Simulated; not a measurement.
# Cubic BN: infrared and Raman lines

BN in the cubic space group F4̄3m, with a = 3.581 Å. Zone-centre modes computed with LDA by linear response (a plane-wave cutoff of 1143 eV and 12 × 12 × 12 k-points). Each line is drawn with a width of 10 cm⁻¹, chosen for the plot; the lines are those of transverse modes, and the longitudinal ones of polar modes lie higher.

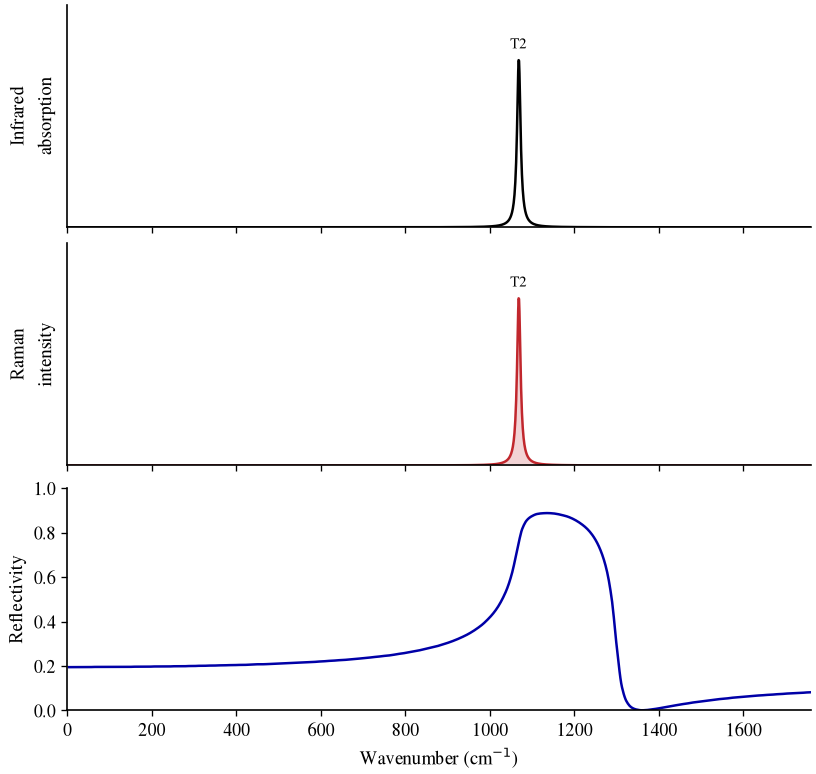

With two atoms in the primitive cell there are 3 optical modes. The two transverse ones lie at 1068.7 cm⁻¹; the longitudinal one is lifted by its electric field. The crystal lacks a centre of inversion, which lets a mode appear in both spectra: 1069 cm⁻¹. The vibrations raise the dielectric constant from 4.51 (electrons alone) to 6.68. By the Lyddane–Sachs–Teller relation the longitudinal partner of the single infrared mode then lies at 1301 cm⁻¹. More than 80 % of the light is reflected from about 1075 to 1240 cm⁻¹: the reststrahlen band. The reflectivity treats each mode as an oscillator whose damping is assumed to be 2 % of its frequency.

Measured cost: 48 s on 2 threads of Intel Xeon Platinum 8375C at 2.90GHz (Ice Lake), shared host (DFPT phonons and Raman tensors, LDA, BN, 2 atoms, k-mesh 12×12×12, cutoff 1142.9 eV).
